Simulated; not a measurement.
**Run report: KI, single-point calculation**

System: KI (Fm-3m, 2 atoms in the cell).
Method: DFT, PBEsol, all-electron LAPW, Dirac equation with spin-orbit coupling; levels and slopes on a fine mesh.

The structure derives from an entry of the Crystallography Open Database.

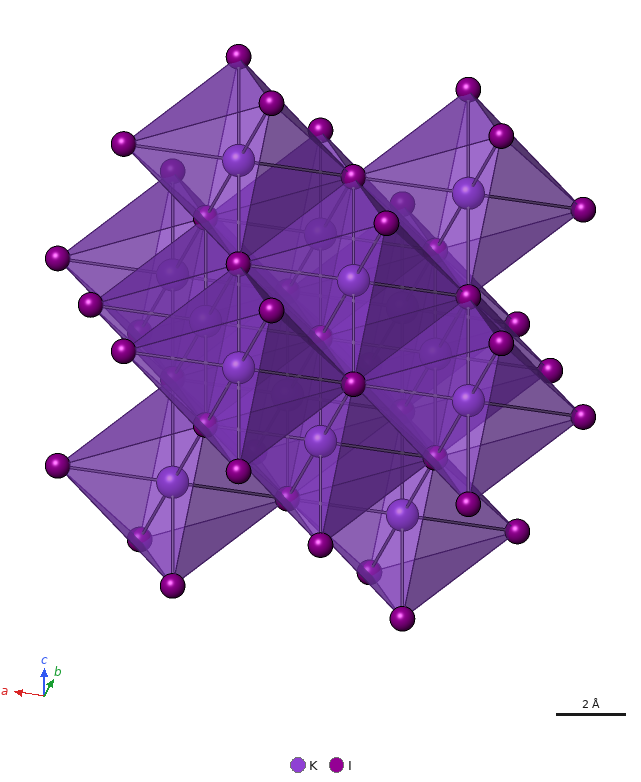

Figure 1. The structure (polyhedral view of the cell 4 times as large as that of the calculation, set on its symmetry axes, seen at an oblique angle; polyhedra are completed across the faces of the cell).

**Input**
```yaml
crystal:
  lattice:
    - [3.50248419333, 3.50248419333, 0.0]
    - [-3.50248419333, 3.50248419333, 0.0]
    - [0.0, 3.50248419333, 3.50248419333]
  atoms:
    - { symbol: K, position: [0.0, 0.0, 0.0] }
    - { symbol: I, position: [0.5, 0.5, 0.0] }
kpoints:
  mp_grid: { grid: [6, 6, 6] }
scf:
  occupations: { method: fixed }
hamiltonian:
  xc: pbesol
  pseudopotentials: { kind: all_electron, lapw: { basis_error: 0.001 } }
magnetization:
  noncollinear: true
  spin_orbit: true
output:
  forces: true
  stress: true
  eigenvalues: true
  eigenstates:
    nscf_kmesh: { grid: [10, 10, 10] }
    de_dk: true
    e_range: [-9, 13.87395574072]
checkpoint:
  write: ck
  write_wavefunctions: false
```

Run as:
```bash
dft run input.yaml --threads 1 --pin off --max-ram 3072MiB --backend cpu --events-out ev --progress --plain --runs-dir out
```

**What the program printed**
```
LAPW: plane waves up to 5.582 Å⁻¹, error target 1.0e-3 eV per atom; Dirac's equation on spinors; K in spheres of 1.720 Å, 9 of its electrons in bands; I in spheres of 1.782 Å, 25 of its electrons in bands (how accurate: hamiltonian.pseudopotentials.lapw.basis_error, Limitations)
Engine: dft, x86_64-unknown-linux-gnu
Pseudopotentials: kind: all_electron
Pseudopotential: K, LAPW, valence charge 9, lapw/all_electron/dirac/gaussian/K, Dirac's equation, gaussian nucleus
Pseudopotential: I, LAPW, valence charge 25, lapw/all_electron/dirac/gaussian/I, Dirac's equation, gaussian nucleus
Functional definition: PBEsol
  exchange = pbesol_x
  correlation = pbesol_c
davidson cushion auto → on  (no smearing: the cushion is to keep the highest requested band from converging to the state above it; pin scf.eigensolver.cushion to override)
non-collinear run that drives no moment, with spin-orbit: no starting moment large enough to seed its density (crystal.atoms[].spin), no starting occupations that ask for one, no magnetisation constraint and no magnetic field, so the semilocal B_xc is pinned to zero
Crystal: 2 atoms, lattice volume = 85.933 Å³
Basis set: ecut = 118.72963342039479 eV, 259 PW (Γ), exchange–correlation at level 2
Bands: 42, of which v1, the nominal top of the filled ones, is band 34 counted from 1 (33 counted from 0)
Symmetry: 48 space group operations + 48 with time reversal
Magnetic group: BNS 225.117 (UNI 1619), of the structure as read, at distance tolerance 4.4e-5 Å
k-points: 16 of 216
Non-local potential: K, projectors of the file, none
Non-local potential: I, projectors of the file, none
Initial density: superposition of atomic densities (chi_scale 0.1, normalization cell, long waves kept (reshape's long-wave potential 0.00 eV rms))
Initial wavefunctions: plane waves of lowest kinetic energy (no species holds an atomic orbital)
Functional: x = pbesol(κ = 0.804, μ = 0.12345679012345678), c = pbesol(β = 0.046)
iter 1 solved again at ethr=6.07e-4 eV; its pass at ethr=1.00e-1 eV (dr2=2.06e-1 eV) is discarded
SCF iter   1: F=—  HF=-209998.961511 eV  |F-HF|=—  |Δ(HF+E_count)|=         —  Δρ=9.04e-3  dr2=2.06e-1  dr2_m=0.00e0 (ungated)  ethr=6.07e-4  |M|=0.00e0 ∫|m|=0.00e0 μB  β_m=0.30  ⟨swp⟩=2.7  Hψ=4289  notcnv=0
preconditioner: auto → none  [insulator: Δε(μ)=3.769 eV  Ē_g=13.621 eV  n_scr=14 (ndim 8)  ℏωp=15.0 eV  f_vac=0.080  ε∞_Penn≈2.2]
SCF iter   2: F=—  HF=-209998.899708 eV  |F-HF|=—  |Δ(HF+E_count)|=   6.18e-2  Δρ=5.10e-3  dr2=6.49e-2  dr2_m=0.00e0 (ungated)  ethr=6.06e-4  |M|=0.00e0 ∫|m|=0.00e0 μB  β_m=0.45  ⟨swp⟩=2.2  Hψ=2199  notcnv=0
iter 3 solved again at ethr=1.03e-5 eV; its pass at ethr=1.91e-4 eV (dr2=3.51e-3 eV) is discarded
SCF iter   3: F=—  HF=-209998.895803 eV  |F-HF|=—  |Δ(HF+E_count)|=   3.91e-3  Δρ=1.26e-3  dr2=3.51e-3  dr2_m=0.00e0 (ungated)  ethr=1.03e-5  |M|=0.00e0 ∫|m|=0.00e0 μB  β_m=0.56  ⟨swp⟩=2.0  Hψ=3801  notcnv=0
SCF iter   4: F=—  HF=-209998.898784 eV  |F-HF|=—  |Δ(HF+E_count)|=         —  Δρ=2.17e-4  dr2=8.32e-5  dr2_m=0.00e0 (ungated)  ethr=1.03e-5  |M|=0.00e0 ∫|m|=0.00e0 μB  β_m=0.62  ⟨swp⟩=3.8  Hψ=2389  notcnv=0
the basis was enlarged: its passes take 401.4 KiB over the memory plan, 1 of 1 planned eigensolver slots
SCF iter   5: F=—  HF=-209998.898985 eV  |F-HF|=—  |Δ(HF+E_count)|=   2.01e-4  Δρ=3.28e-5  dr2=1.79e-6  dr2_m=0.00e0 (ungated)  ethr=2.45e-7  |M|=0.00e0 ∫|m|=0.00e0 μB  β_m=0.71  ⟨swp⟩=4.0  Hψ=2513  notcnv=0
SCF iter   6: F=—  HF=-209998.898991 eV  |F-HF|=—  |Δ(HF+E_count)|=   6.12e-6  Δρ=4.77e-6  dr2=3.41e-8  dr2_m=0.00e0 (ungated)  ethr=5.28e-9  |M|=0.00e0 ∫|m|=0.00e0 μB  β_m=0.71  ⟨swp⟩=4.0  Hψ=2548  notcnv=0
SCF iter   7: F=—  HF=-209998.898991 eV  |F-HF|=—  |Δ(HF+E_count)|=   1.29e-7  Δρ=9.63e-7  dr2=1.27e-9  dr2_m=0.00e0 (ungated)  ethr=1.00e-10  |M|=0.00e0 ∫|m|=0.00e0 μB  β_m=0.78  ⟨swp⟩=4.1  Hψ=2616  notcnv=0
SCF iter   8: F=—  HF=-209998.898991 eV  |F-HF|=—  |Δ(HF+E_count)|=   6.00e-9  Δρ=1.10e-7  dr2=1.57e-11  dr2_m=0.00e0 (ungated)  ethr=5.98e-12 (applied; sched 3.73e-12)  |M|=0.00e0 ∫|m|=0.00e0 μB  β_m=0.88  ⟨swp⟩=4.1  Hψ=2518  notcnv=0
SCF iter   9: F=-209998.898991 eV  HF=-209998.898991 eV  |F-HF|=1.46e-10  |Δ(HF+E_count)|=  4.07e-10  Δρ=5.99e-9  dr2=6.99e-14  dr2_m=0.00e0 (ungated)  ethr=5.38e-12 (applied; sched 1.00e-12)  |M|=0.00e0 ∫|m|=0.00e0 μB  ⟨swp⟩=3.0  Hψ=2263  notcnv=0
SCF 1 converged in 9 iterations: F = -209998.898991 eV  dr2 = 6.99e-14
NSCF: frozen V_eff on 47 k-points
SCF converged after 9 iterations
Magnetization: |M| = 0.0000 μB,  M = (+0.0000, +0.0000, +0.0000) μB
Absolute magnetization: 0.0000 μB (∫|m|)
  site 0: m = (+0.0000, +0.0000, +0.0000) μB, |m| = 0.0000 μB  (R = 1.72 Å)
  site 1: m = (+0.0000, +0.0000, +0.0000) μB, |m| = 0.0000 μB  (R = 1.78 Å)
Free energy (F): -209998.898991 eV
Harris-Foulkes:  -209998.898991 eV  (|F-HF|=1.46e-10)
Internal energy: -209998.898991 eV  (E = F + TS)
E sigma→0 (E₀):  -209998.898991 eV
Fermi energy:    3.609372 eV
--- Per-component energies (eV) ---
  E_band       = -1533.075872
  E_kinetic    = 221686.213342
  E_xc         = -5750.641497
  E_electrostatic = -425934.470836  (all electrons and nuclei)
  E_smearing   = -0.000000  (= −TS)
  E_closure    = 0.000000  (closes the sum)
  E_atoms      = -209993.090604  (free atoms, spherical and without spin; not in F)
  Σ components = -209998.898991   (vs F -209998.898991, Δ=0.00e0)
  Basis errors (estimates in eV, not in F): energy 4.1e-4 per atom: plane waves 3.7e-4 (2.0e-4 summed), levels above the bands 0.0e0, relativity 4.3e-8, radial functions 3.6e-5, core shells 6.0e-8; eigenvalues (radial functions only) 2.8e-6; not estimated: angular momenta, meshes, grids; target (lapw.basis_error) 1.0e-3; muffin-tin radii K 1.720 Å, I 1.782 Å
--- Forces (eV/Å), atoms counted from 1 ---
  atom   1  K     -0.00000000    -0.00000000     0.00000000
  atom   2  I     -0.00000000     0.00000000     0.00000000
  max |Σ_I F_I| component: 6.10e-26 eV/Å
--- Stress (GPa, compression-positive) ---
        0.025206       0.000000      -0.000000
        0.000000       0.025206      -0.000000
       -0.000000      -0.000000       0.025206
  P = ⅓ Tr σ = 0.0252 GPa (0.252 kbar)
--- Band table (eV; the first three rows and the last of 16) ---
  k-point 0: bands = ["-169.3539", "-169.3539", "-124.1056", "-124.1056", "-113.1330", "-113.1330", "-113.1330", "-113.1330", "-40.4124", "-40.4124", "-40.4124", "-40.4124", "-38.6981", "-38.6981", "-38.6981", "-38.6981", "-38.6961", "-38.6961", "-24.9932", "-24.9932", "-8.7298", "-8.7298", "-8.4632", "-8.4632", "-8.4632", "-8.4632", "-7.2810", "-7.2810", "2.5672", "2.5672", "3.6094", "3.6094", "3.6094", "3.6094", "7.1563", "7.1563", "9.7038", "9.7038", "9.7038", "9.7038", "9.7202", "9.7202"]
  k-point 1: bands = ["-169.3539", "-169.3539", "-124.1056", "-124.1056", "-113.1330", "-113.1330", "-113.1330", "-113.1330", "-40.4124", "-40.4124", "-40.4124", "-40.4124", "-38.6981", "-38.6981", "-38.6981", "-38.6981", "-38.6961", "-38.6961", "-24.9923", "-24.9923", "-8.7493", "-8.7493", "-8.5003", "-8.5003", "-8.4685", "-8.4685", "-7.1817", "-7.1817", "2.3214", "2.3214", "3.2124", "3.2124", "3.4814", "3.4814", "7.9517", "7.9517", "9.1006", "9.1006", "10.3626", "10.3626", "10.4044", "10.4044"]
  k-point 2: bands = ["-169.3539", "-169.3539", "-124.1056", "-124.1056", "-113.1330", "-113.1330", "-113.1330", "-113.1330", "-40.4124", "-40.4124", "-40.4124", "-40.4124", "-38.6981", "-38.6981", "-38.6981", "-38.6981", "-38.6961", "-38.6961", "-24.9907", "-24.9907", "-8.7649", "-8.7649", "-8.5196", "-8.5196", "-8.4794", "-8.4794", "-7.1056", "-7.1056", "1.9951", "1.9951", "2.8866", "2.8866", "3.2750", "3.2750", "8.3491", "8.3491", "8.9514", "8.9514", "11.1128", "11.1128", "11.3021", "11.3021"]
  k-point 15: bands = ["-169.3539", "-169.3539", "-124.1056", "-124.1056", "-113.1330", "-113.1330", "-113.1330", "-113.1330", "-40.4124", "-40.4124", "-40.4124", "-40.4124", "-38.6981", "-38.6981", "-38.6981", "-38.6981", "-38.6961", "-38.6961", "-24.9900", "-24.9900", "-8.7821", "-8.7821", "-8.5418", "-8.5418", "-8.4869", "-8.4869", "-7.0240", "-7.0240", "1.9031", "1.9031", "2.6834", "2.6834", "3.0046", "3.0046", "9.4510", "9.4510", "9.8110", "9.8110", "10.3237", "10.3237", "11.5268", "11.5268"]
--- Fermi surface from the table of eigenstates not read: on its mesh, or on one of the eight of every second point, the electrons fill whole bands (an insulator's do; a metal wants a denser output.eigenstates.nscf_kmesh) ---
```

**Results in brief**

- outcome: converged
- space group (tolerance 0.01 Å): Fm-3m (225)
- electrons in bands (core shells apart): 34
- free energy: −209998.8990 eV
- Fermi energy: 3.609 eV
- gap on the k-point mesh: 3.55 eV
- net moment of the cell: 0.00 μB
- integrated absolute moment: 0.00 μB
- pressure: 0.03 GPa
- largest force (length of the vector): under 0.001 eV/Å
- hardware: 1 thread of Intel Xeon (Sapphire Rapids), 64 GiB of memory available, shared host
- wall time: 34 s
- peak memory: 0.4 GiB
